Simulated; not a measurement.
# CH2 (triplet): PBE, BLYP, r2SCAN, B97M-V, PBE0, B3LYP over vertical spin and charge gaps, def2-QZVPP

How well do these functionals follow the top wave-function level for CH2 (triplet) over vertical spin and charge gaps?

Method: def2-QZVPP, all electrons in the functionals; program: unnamed code, Gaussian basis.

The runs, in order: PBE, BLYP, r2SCAN, B97M-V, PBE0, B3LYP, at charge 0, triplet; charge 0, singlet; charge 0, quintet; charge 1, doublet; charge 1, quartet.

2 further runs of the same task are left out: 2 set aside as unsound or not needed.

### 1 The system

The geometry is a PBE0/def2-TZVP stationary point (not a proven minimum).

3 atoms, charge 0, spin multiplicity 3.

Atoms are counted from 1 here; the program's logs count them from 0.

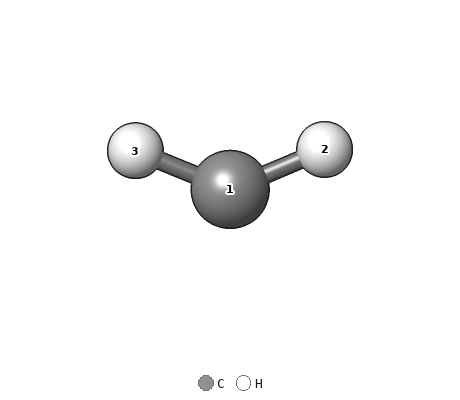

The geometry (carbon grey, hydrogen white); atoms are numbered from 1 in the order of the file.

No dispersion term is added; B97M-V holds VV10 nonlocal correlation. B3LYP takes the VWN-RPA correlation.

The geometry shown and the zero of energy belong to the point charge 0, triplet. The yardstick, UCCSD(T), and other wave-function levels (R restricted, U unrestricted, valence and pair active spaces) come from earlier runs.

### 2 PBE, charge 0, triplet

File in.yaml:

```yaml
crystal:
  periodic: [false, false, false]
  atoms:
    - {symbol: C, position_ang: [0.000000, -0.059567, 0.000000]}
    - {symbol: H, position_ang: [0.000000, 0.354901, -0.996161]}
    - {symbol: H, position_ang: [0.000000, 0.354901, 0.996161]}
basis:
  gaussian: {orbitals: "def2-QZVPP.json"}
magnetization: {spin_polarized: true, initial_magnetization: 2}
hamiltonian: {xc: {name: PBE}}
output: {orbitals: {seedname: orbitals}}
```

Run with:

```
dft run in.yaml --threads 1 --pin off --events-out ev --progress --plain --max-ram 2393MiB
```

Output:

```text
Functional definition: PBE
  name "PBE"
  cite "Perdew, Burke & Ernzerhof, Phys. Rev. Lett. 77, 3865 (1996) doi:10.1103/PhysRevLett.77.3865"
  parent pbe
  parameter kappa = 0.804
  parameter beta = 0.06672455060314922
  exchange = pbe_x(kappa = kappa, mu = beta*pi^2/3)
  correlation = pbe_c(beta = beta)
299 factors; their error is unknown
mean field evaluation 1: about -1061.6773 eV, gradient 2.2e1 eV
mean field evaluation 2: about -1060.4704 eV, gradient 2.5e1 eV
mean field evaluation 4: about -1064.1910 eV, gradient 4.7e-1 eV
mean field evaluation 8: about -1064.1892 eV, gradient 2.2e-3 eV
mean field -1064.18915839 eV, -39.1082302376 hartree, gradient 3.1e-5 eV, S^2 2.005722; 0 other end points of the search recorded, 0 dependent functions left out
reference -1064.18919460 eV, -39.1082315681 hartree; 5, 3 occupied and 112, 114 virtual orbitals, 299 factors
Total energy: -1064.18919460 eV, -39.1082315681 hartree
```

Wall time 0.72 s (1 thread of Arm Neoverse V2, shared host).

From the report: ⟨S²⟩ of the determinant 2.006 (pure triplet: 2.00).

### 3 PBE, charge 0, singlet

in.yaml: that of step 2 with these lines changed.

```diff
@@ -8,3 +8,3 @@
   gaussian: {orbitals: "def2-QZVPP.json"}
-magnetization: {spin_polarized: true, initial_magnetization: 2}
+magnetization: {spin_polarized: true, initial_magnetization: 0}
 hamiltonian: {xc: {name: PBE}}
```

Same command.

Output (excerpt; [...] marks lines left out):

```text
Functional definition: PBE
  name "PBE"
  cite "Perdew, Burke & Ernzerhof, Phys. Rev. Lett. 77, 3865 (1996) doi:10.1103/PhysRevLett.77.3865"
  parent pbe
[...]
299 factors; their error is unknown
[...]
mean field -1063.78639742 eV, -39.0934290448 hartree, gradient 1.3e-5 eV, S^2 0.926146; 8 other end points of the search recorded, 0 dependent functions left out
reference -1063.78643087 eV, -39.0934302742 hartree; 4, 4 occupied and 113, 113 virtual orbitals, 299 factors
Total energy: -1063.78643087 eV, -39.0934302742 hartree
```

It took 4.6 s on 1 thread of Arm Neoverse V2, shared host.

From the report: ⟨S²⟩ of the determinant 0.926 (pure singlet: 0.00). The determinant is far from a pure spin state, so its energy mixes those of several spin states (harmless only where they are near-degenerate, as at dissociation).

From charge 0, triplet: +9.3 kcal/mol.

### 4 PBE, charge 0, quintet

in.yaml: that of step 3 with these lines changed.

```diff
@@ -8,3 +8,3 @@
   gaussian: {orbitals: "def2-QZVPP.json"}
-magnetization: {spin_polarized: true, initial_magnetization: 0}
+magnetization: {spin_polarized: true, initial_magnetization: 4}
 hamiltonian: {xc: {name: PBE}}
```

The command is unchanged.

Output (excerpt; [...] marks lines left out):

```text
Functional definition: PBE
  name "PBE"
  cite "Perdew, Burke & Ernzerhof, Phys. Rev. Lett. 77, 3865 (1996) doi:10.1103/PhysRevLett.77.3865"
  parent pbe
[...]
299 factors; their error is unknown
[...]
mean field -1053.23448154 eV, -38.7056532887 hartree, gradient 2.9e-6 eV, S^2 6.000754; 0 other end points of the search recorded, 0 dependent functions left out
reference -1053.23450905 eV, -38.7056542996 hartree; 6, 2 occupied and 111, 115 virtual orbitals, 299 factors
Total energy: -1053.23450905 eV, -38.7056542996 hartree
```

Wall time 0.78 s (1 thread of Arm Neoverse V2, shared host).

From the report: ⟨S²⟩ of the determinant 6.001 (pure quintet: 6.00).

From charge 0, triplet: +252.6 kcal/mol.

### 5 PBE, charge 1, doublet

in.yaml: that of step 4 with these lines changed.

```diff
@@ -8,3 +8,4 @@
   gaussian: {orbitals: "def2-QZVPP.json"}
-magnetization: {spin_polarized: true, initial_magnetization: 4}
+total_charge: 1
+magnetization: {spin_polarized: true, initial_magnetization: 1}
 hamiltonian: {xc: {name: PBE}}
```

Same command.

Output (excerpt; [...] marks lines left out):

```text
Functional definition: PBE
  name "PBE"
  cite "Perdew, Burke & Ernzerhof, Phys. Rev. Lett. 77, 3865 (1996) doi:10.1103/PhysRevLett.77.3865"
  parent pbe
[...]
299 factors; their error is unknown
[...]
mean field -1053.61446669 eV, -38.7196174854 hartree, gradient 2.4e-5 eV, S^2 0.751943; 4 other end points of the search recorded, 0 dependent functions left out
reference -1053.61449454 eV, -38.7196185088 hartree; 4, 3 occupied and 113, 114 virtual orbitals, 299 factors
Total energy: -1053.61449454 eV, -38.7196185088 hartree
```

Wall time 1.6 s (1 thread of Arm Neoverse V2, shared host).

From the report: ⟨S²⟩ of the determinant 0.752 (pure doublet: 0.75).

From charge 0, triplet: +243.9 kcal/mol.

### 6 PBE, charge 1, quartet

in.yaml: that of step 5 with these lines changed.

```diff
@@ -9,3 +9,3 @@
 total_charge: 1
-magnetization: {spin_polarized: true, initial_magnetization: 1}
+magnetization: {spin_polarized: true, initial_magnetization: 3}
 hamiltonian: {xc: {name: PBE}}
```

Launched as before.

Output (excerpt; [...] marks lines left out):

```text
Functional definition: PBE
  name "PBE"
  cite "Perdew, Burke & Ernzerhof, Phys. Rev. Lett. 77, 3865 (1996) doi:10.1103/PhysRevLett.77.3865"
  parent pbe
[...]
299 factors; their error is unknown
[...]
mean field -1048.62677676 eV, -38.5363232612 hartree, gradient 1.1e-5 eV, S^2 3.751008; 0 other end points of the search recorded, 0 dependent functions left out
reference -1048.62681123 eV, -38.5363245278 hartree; 5, 2 occupied and 112, 115 virtual orbitals, 299 factors
Total energy: -1048.62681123 eV, -38.5363245278 hartree
```

Run time: 0.72 s. Hardware: 1 thread of Arm Neoverse V2, shared host.

From the report: ⟨S²⟩ of the determinant 3.751 (pure quartet: 3.75).

From charge 0, triplet: +358.9 kcal/mol.

### 7 BLYP, charge 0, triplet

File in.yaml:

```yaml
crystal:
  periodic: [false, false, false]
  atoms:
    - {symbol: C, position_ang: [0.000000, -0.059567, 0.000000]}
    - {symbol: H, position_ang: [0.000000, 0.354901, -0.996161]}
    - {symbol: H, position_ang: [0.000000, 0.354901, 0.996161]}
basis:
  gaussian: {orbitals: "def2-QZVPP.json"}
magnetization: {spin_polarized: true, initial_magnetization: 2}
hamiltonian: {xc: {name: BLYP}}
```

The command is unchanged.

Output (excerpt; [...] marks lines left out):

```text
Functional definition: BLYP
  name "BLYP"
  cite "Becke, Phys. Rev. A 38, 3098 (1988) doi:10.1103/PhysRevA.38.3098"
  cite "Lee, Yang & Parr, Phys. Rev. B 37, 785 (1988) doi:10.1103/PhysRevB.37.785"
[...]
299 factors; their error is unknown
[...]
mean field -1065.26771180 eV, -39.1478663443 hartree, gradient 2.8e-5 eV, S^2 2.004590; 0 other end points of the search recorded, 0 dependent functions left out
reference -1065.26796533 eV, -39.1478756612 hartree; 5, 3 occupied and 112, 114 virtual orbitals, 299 factors
Total energy: -1065.26796533 eV, -39.1478756612 hartree
```

Run time: 0.78 s. Hardware: 1 thread of Arm Neoverse V2, shared host.

From the report: ⟨S²⟩ of the determinant 2.005 (pure triplet: 2.00).

### 8 BLYP, charge 0, singlet

in.yaml: that of step 7 with these lines changed.

```diff
@@ -8,3 +8,3 @@
   gaussian: {orbitals: "def2-QZVPP.json"}
-magnetization: {spin_polarized: true, initial_magnetization: 2}
+magnetization: {spin_polarized: true, initial_magnetization: 0}
 hamiltonian: {xc: {name: BLYP}}
```

Same command.

Output (excerpt; [...] marks lines left out):

```text
Functional definition: BLYP
  name "BLYP"
  cite "Becke, Phys. Rev. A 38, 3098 (1988) doi:10.1103/PhysRevA.38.3098"
  cite "Lee, Yang & Parr, Phys. Rev. B 37, 785 (1988) doi:10.1103/PhysRevB.37.785"
[...]
299 factors; their error is unknown
[...]
mean field -1064.97962741 eV, -39.1372794381 hartree, gradient 3.2e-6 eV, S^2 0.906912; 8 other end points of the search recorded, 0 dependent functions left out
reference -1064.97987670 eV, -39.1372885995 hartree; 4, 4 occupied and 113, 113 virtual orbitals, 299 factors
Total energy: -1064.97987670 eV, -39.1372885995 hartree
```

It took 4.8 s on 1 thread of Arm Neoverse V2, shared host.

From the report: ⟨S²⟩ of the determinant 0.907 (pure singlet: 0.00). The determinant is far from a pure spin state, so its energy mixes those of several spin states (harmless only where they are near-degenerate, as at dissociation).

From charge 0, triplet: +6.6 kcal/mol.

### 9 BLYP, charge 0, quintet

in.yaml: that of step 8 with these lines changed.

```diff
@@ -8,3 +8,3 @@
   gaussian: {orbitals: "def2-QZVPP.json"}
-magnetization: {spin_polarized: true, initial_magnetization: 0}
+magnetization: {spin_polarized: true, initial_magnetization: 4}
 hamiltonian: {xc: {name: BLYP}}
```

Launched as before.

Output (excerpt; [...] marks lines left out):

```text
Functional definition: BLYP
  name "BLYP"
  cite "Becke, Phys. Rev. A 38, 3098 (1988) doi:10.1103/PhysRevA.38.3098"
  cite "Lee, Yang & Parr, Phys. Rev. B 37, 785 (1988) doi:10.1103/PhysRevB.37.785"
[...]
299 factors; their error is unknown
[...]
mean field -1054.17408048 eV, -38.7401829127 hartree, gradient 2.7e-6 eV, S^2 6.001152; 0 other end points of the search recorded, 0 dependent functions left out
reference -1054.17430469 eV, -38.7401911522 hartree; 6, 2 occupied and 111, 115 virtual orbitals, 299 factors
Total energy: -1054.17430469 eV, -38.7401911522 hartree
```

It took 0.84 s on 1 thread of Arm Neoverse V2, shared host.

From the report: ⟨S²⟩ of the determinant 6.001 (pure quintet: 6.00).

From charge 0, triplet: +255.8 kcal/mol.

### 10 BLYP, charge 1, doublet

in.yaml: that of step 9 with these lines changed.

```diff
@@ -8,3 +8,4 @@
   gaussian: {orbitals: "def2-QZVPP.json"}
-magnetization: {spin_polarized: true, initial_magnetization: 4}
+total_charge: 1
+magnetization: {spin_polarized: true, initial_magnetization: 1}
 hamiltonian: {xc: {name: BLYP}}
```

The command is unchanged.

Output (excerpt; [...] marks lines left out):

```text
Functional definition: BLYP
  name "BLYP"
  cite "Becke, Phys. Rev. A 38, 3098 (1988) doi:10.1103/PhysRevA.38.3098"
  cite "Lee, Yang & Parr, Phys. Rev. B 37, 785 (1988) doi:10.1103/PhysRevB.37.785"
[...]
299 factors; their error is unknown
[...]
mean field -1054.94821023 eV, -38.7686316564 hartree, gradient 2.1e-5 eV, S^2 0.751655; 4 other end points of the search recorded, 0 dependent functions left out
reference -1054.94840868 eV, -38.7686389491 hartree; 4, 3 occupied and 113, 114 virtual orbitals, 299 factors
Total energy: -1054.94840868 eV, -38.7686389491 hartree
```

Run time: 1.8 s. Hardware: 1 thread of Arm Neoverse V2, shared host.

From the report: ⟨S²⟩ of the determinant 0.752 (pure doublet: 0.75).

From charge 0, triplet: +238.0 kcal/mol.

### 11 BLYP, charge 1, quartet

in.yaml: that of step 10 with these lines changed.

```diff
@@ -9,3 +9,3 @@
 total_charge: 1
-magnetization: {spin_polarized: true, initial_magnetization: 1}
+magnetization: {spin_polarized: true, initial_magnetization: 3}
 hamiltonian: {xc: {name: BLYP}}
```

Same command.

Output (excerpt; [...] marks lines left out):

```text
Functional definition: BLYP
  name "BLYP"
  cite "Becke, Phys. Rev. A 38, 3098 (1988) doi:10.1103/PhysRevA.38.3098"
  cite "Lee, Yang & Parr, Phys. Rev. B 37, 785 (1988) doi:10.1103/PhysRevB.37.785"
[...]
299 factors; their error is unknown
[...]
mean field -1049.70131944 eV, -38.5758119761 hartree, gradient 7.2e-6 eV, S^2 3.751277; 0 other end points of the search recorded, 0 dependent functions left out
reference -1049.70153393 eV, -38.5758198588 hartree; 5, 2 occupied and 112, 115 virtual orbitals, 299 factors
Total energy: -1049.70153393 eV, -38.5758198588 hartree
```

Run time: 0.75 s. Hardware: 1 thread of Arm Neoverse V2, shared host.

From the report: ⟨S²⟩ of the determinant 3.751 (pure quartet: 3.75).

From charge 0, triplet: +359.0 kcal/mol.

### 12 r2SCAN, charge 0, triplet

in.yaml: that of step 11 with these lines changed.

```diff
@@ -8,4 +8,3 @@
   gaussian: {orbitals: "def2-QZVPP.json"}
-total_charge: 1
-magnetization: {spin_polarized: true, initial_magnetization: 3}
-hamiltonian: {xc: {name: BLYP}}
+magnetization: {spin_polarized: true, initial_magnetization: 2}
+hamiltonian: {xc: {name: r2SCAN}}
```

Same command.

Output (excerpt; [...] marks lines left out):

```text
Functional definition: r2SCAN
  name "r2SCAN"
  cite "Furness, Kaplan, Ning, Perdew & Sun, J. Phys. Chem. Lett. 11, 8208 (2020) doi:10.1021/acs.jpclett.0c02405"
  cite "Furness, Kaplan, Ning, Perdew & Sun, J. Phys. Chem. Lett. 11, 9248 (2020) doi:10.1021/acs.jpclett.0c03077"
  parent r2scan
[...]
299 factors; their error is unknown
[...]
mean field -1065.28912112 eV, -39.1486531224 hartree, gradient 4.2e-5 eV, S^2 2.010160; 0 other end points of the search recorded, 0 dependent functions left out
reference -1065.28913381 eV, -39.1486535884 hartree; 5, 3 occupied and 112, 114 virtual orbitals, 299 factors
Total energy: -1065.28913381 eV, -39.1486535884 hartree
```

It took 1.4 s on 1 thread of Arm Neoverse V2, shared host.

From the report: ⟨S²⟩ of the determinant 2.010 (pure triplet: 2.00).

### 13 r2SCAN, charge 0, singlet

in.yaml: that of step 12 with these lines changed.

```diff
@@ -8,3 +8,3 @@
   gaussian: {orbitals: "def2-QZVPP.json"}
-magnetization: {spin_polarized: true, initial_magnetization: 2}
+magnetization: {spin_polarized: true, initial_magnetization: 0}
 hamiltonian: {xc: {name: r2SCAN}}
```

The command is unchanged.

Output (excerpt; [...] marks lines left out):

```text
Functional definition: r2SCAN
  name "r2SCAN"
  cite "Furness, Kaplan, Ning, Perdew & Sun, J. Phys. Chem. Lett. 11, 8208 (2020) doi:10.1021/acs.jpclett.0c02405"
  cite "Furness, Kaplan, Ning, Perdew & Sun, J. Phys. Chem. Lett. 11, 9248 (2020) doi:10.1021/acs.jpclett.0c03077"
  parent r2scan
[...]
299 factors; their error is unknown
[...]
mean field -1064.90266047 eV, -39.1344509551 hartree, gradient 1.4e-5 eV, S^2 0.951359; 6 other end points of the search recorded, 0 dependent functions left out
reference -1064.90267274 eV, -39.1344514062 hartree; 4, 4 occupied and 113, 113 virtual orbitals, 299 factors
Total energy: -1064.90267274 eV, -39.1344514062 hartree
```

Run time: 6 s. Hardware: 1 thread of Arm Neoverse V2, shared host.

From the report: ⟨S²⟩ of the determinant 0.951 (pure singlet: 0.00). The determinant is far from a pure spin state, so its energy mixes those of several spin states (harmless only where they are near-degenerate, as at dissociation).

From charge 0, triplet: +8.9 kcal/mol.

### 14 r2SCAN, charge 0, quintet

in.yaml: that of step 13 with these lines changed.

```diff
@@ -8,3 +8,3 @@
   gaussian: {orbitals: "def2-QZVPP.json"}
-magnetization: {spin_polarized: true, initial_magnetization: 0}
+magnetization: {spin_polarized: true, initial_magnetization: 4}
 hamiltonian: {xc: {name: r2SCAN}}
```

The command is unchanged.

Output (excerpt; [...] marks lines left out):

```text
Functional definition: r2SCAN
  name "r2SCAN"
  cite "Furness, Kaplan, Ning, Perdew & Sun, J. Phys. Chem. Lett. 11, 8208 (2020) doi:10.1021/acs.jpclett.0c02405"
  cite "Furness, Kaplan, Ning, Perdew & Sun, J. Phys. Chem. Lett. 11, 9248 (2020) doi:10.1021/acs.jpclett.0c03077"
  parent r2scan
[...]
299 factors; their error is unknown
[...]
mean field -1054.26569499 eV, -38.7435496841 hartree, gradient 8.1e-5 eV, S^2 6.001994; 0 other end points of the search recorded, 0 dependent functions left out
reference -1054.26570583 eV, -38.7435500822 hartree; 6, 2 occupied and 111, 115 virtual orbitals, 299 factors
Total energy: -1054.26570583 eV, -38.7435500822 hartree
```

Wall time 1.5 s (1 thread of Arm Neoverse V2, shared host).

From the report: ⟨S²⟩ of the determinant 6.002 (pure quintet: 6.00).

From charge 0, triplet: +254.2 kcal/mol.

### 15 r2SCAN, charge 1, doublet

in.yaml: that of step 14 with these lines changed.

```diff
@@ -8,3 +8,4 @@
   gaussian: {orbitals: "def2-QZVPP.json"}
-magnetization: {spin_polarized: true, initial_magnetization: 4}
+total_charge: 1
+magnetization: {spin_polarized: true, initial_magnetization: 1}
 hamiltonian: {xc: {name: r2SCAN}}
```

Same command.

Output (excerpt; [...] marks lines left out):

```text
Functional definition: r2SCAN
  name "r2SCAN"
  cite "Furness, Kaplan, Ning, Perdew & Sun, J. Phys. Chem. Lett. 11, 8208 (2020) doi:10.1021/acs.jpclett.0c02405"
  cite "Furness, Kaplan, Ning, Perdew & Sun, J. Phys. Chem. Lett. 11, 9248 (2020) doi:10.1021/acs.jpclett.0c03077"
  parent r2scan
[...]
299 factors; their error is unknown
[...]
mean field -1054.63476871 eV, -38.7571128928 hartree, gradient 6.8e-5 eV, S^2 0.753585; 1 other end points of the search recorded, 0 dependent functions left out
reference -1054.63477674 eV, -38.7571131882 hartree; 4, 3 occupied and 113, 114 virtual orbitals, 299 factors
Total energy: -1054.63477674 eV, -38.7571131882 hartree
```

Wall time 1.6 s (1 thread of Arm Neoverse V2, shared host).

From the report: ⟨S²⟩ of the determinant 0.754 (pure doublet: 0.75).

From charge 0, triplet: +245.7 kcal/mol.

### 16 r2SCAN, charge 1, quartet

in.yaml: that of step 15 with these lines changed.

```diff
@@ -9,3 +9,3 @@
 total_charge: 1
-magnetization: {spin_polarized: true, initial_magnetization: 1}
+magnetization: {spin_polarized: true, initial_magnetization: 3}
 hamiltonian: {xc: {name: r2SCAN}}
```

Same command.

Output (excerpt; [...] marks lines left out):

```text
Functional definition: r2SCAN
  name "r2SCAN"
  cite "Furness, Kaplan, Ning, Perdew & Sun, J. Phys. Chem. Lett. 11, 8208 (2020) doi:10.1021/acs.jpclett.0c02405"
  cite "Furness, Kaplan, Ning, Perdew & Sun, J. Phys. Chem. Lett. 11, 9248 (2020) doi:10.1021/acs.jpclett.0c03077"
  parent r2scan
[...]
299 factors; their error is unknown
[...]
mean field -1049.75029121 eV, -38.5776116556 hartree, gradient 3.3e-5 eV, S^2 3.752028; 0 other end points of the search recorded, 0 dependent functions left out
reference -1049.75030168 eV, -38.5776120406 hartree; 5, 2 occupied and 112, 115 virtual orbitals, 299 factors
Total energy: -1049.75030168 eV, -38.5776120406 hartree
```

Run time: 1.4 s. Hardware: 1 thread of Arm Neoverse V2, shared host.

From the report: ⟨S²⟩ of the determinant 3.752 (pure quartet: 3.75).

From charge 0, triplet: +358.3 kcal/mol.

### 17 B97M-V, charge 0, triplet

in.yaml: that of step 16 with these lines changed.

```diff
@@ -8,4 +8,3 @@
   gaussian: {orbitals: "def2-QZVPP.json"}
-total_charge: 1
-magnetization: {spin_polarized: true, initial_magnetization: 3}
-hamiltonian: {xc: {name: r2SCAN}}
+magnetization: {spin_polarized: true, initial_magnetization: 2}
+hamiltonian: {xc: {name: B97M-V}}
```

Launched as before.

Output (excerpt; [...] marks lines left out):

```text
Functional definition: B97M-V
  name "B97M-V"
  cite "Mardirossian & Head-Gordon, J. Chem. Phys. 142, 074111 (2015) doi:10.1063/1.4907719"
  cite "Becke, J. Chem. Phys. 107, 8554 (1997) doi:10.1063/1.475007"
  cite "Vydrov & Van Voorhis, J. Chem. Phys. 133, 244103 (2010) doi:10.1063/1.3521275"
  # Of w^i u^j: cxij and so on, Table III.
[...]
  gx(w, u) = cx00 + cx01*u + cx02*u^2 + (cx10 + cx11*u)*w
[...]
  gos(w, u) = cos00 + cos01*u + cos03*u^3 + cos10*w + cos32*w^3*u^2
[...]
      + integral(e_c_pw_mod_opposite_spin*gos(b97_w_opposite, b97_u_opposite)) + vv10(b, c)
299 factors; their error is unknown
[...]
mean field -1065.78478284 eV, -39.1668683544 hartree, gradient 2.1e-5 eV, S^2 2.008648; 0 other end points of the search recorded, 0 dependent functions left out
reference -1065.78483281 eV, -39.1668701910 hartree; 5, 3 occupied and 112, 114 virtual orbitals, 299 factors
Total energy: -1065.78483281 eV, -39.1668701910 hartree
```

It took 3 s on 1 thread of Arm Neoverse V2, shared host.

From the report: ⟨S²⟩ of the determinant 2.009 (pure triplet: 2.00).

### 18 B97M-V, charge 0, singlet

in.yaml: that of step 17 with these lines changed.

```diff
@@ -8,3 +8,3 @@
   gaussian: {orbitals: "def2-QZVPP.json"}
-magnetization: {spin_polarized: true, initial_magnetization: 2}
+magnetization: {spin_polarized: true, initial_magnetization: 0}
 hamiltonian: {xc: {name: B97M-V}}
```

Launched as before.

Output (excerpt; [...] marks lines left out):

```text
Functional definition: B97M-V
  name "B97M-V"
  cite "Mardirossian & Head-Gordon, J. Chem. Phys. 142, 074111 (2015) doi:10.1063/1.4907719"
  cite "Becke, J. Chem. Phys. 107, 8554 (1997) doi:10.1063/1.475007"
  cite "Vydrov & Van Voorhis, J. Chem. Phys. 133, 244103 (2010) doi:10.1063/1.3521275"
  # Of w^i u^j: cxij and so on, Table III.
[...]
  gx(w, u) = cx00 + cx01*u + cx02*u^2 + (cx10 + cx11*u)*w
[...]
  gos(w, u) = cos00 + cos01*u + cos03*u^3 + cos10*w + cos32*w^3*u^2
[...]
      + integral(e_c_pw_mod_opposite_spin*gos(b97_w_opposite, b97_u_opposite)) + vv10(b, c)
299 factors; their error is unknown
[...]
mean field -1065.34754164 eV, -39.1508000369 hartree, gradient 1.0e-5 eV, S^2 0.863349; 6 other end points of the search recorded, 0 dependent functions left out
reference -1065.34758910 eV, -39.1508017809 hartree; 4, 4 occupied and 113, 113 virtual orbitals, 299 factors
Total energy: -1065.34758910 eV, -39.1508017809 hartree
```

It took 12 s on 1 thread of Arm Neoverse V2, shared host.

From the report: ⟨S²⟩ of the determinant 0.863 (pure singlet: 0.00). The determinant is far from a pure spin state, so its energy mixes those of several spin states (harmless only where they are near-degenerate, as at dissociation).

From charge 0, triplet: +10.1 kcal/mol.

(Continued in part 2 of 2.)
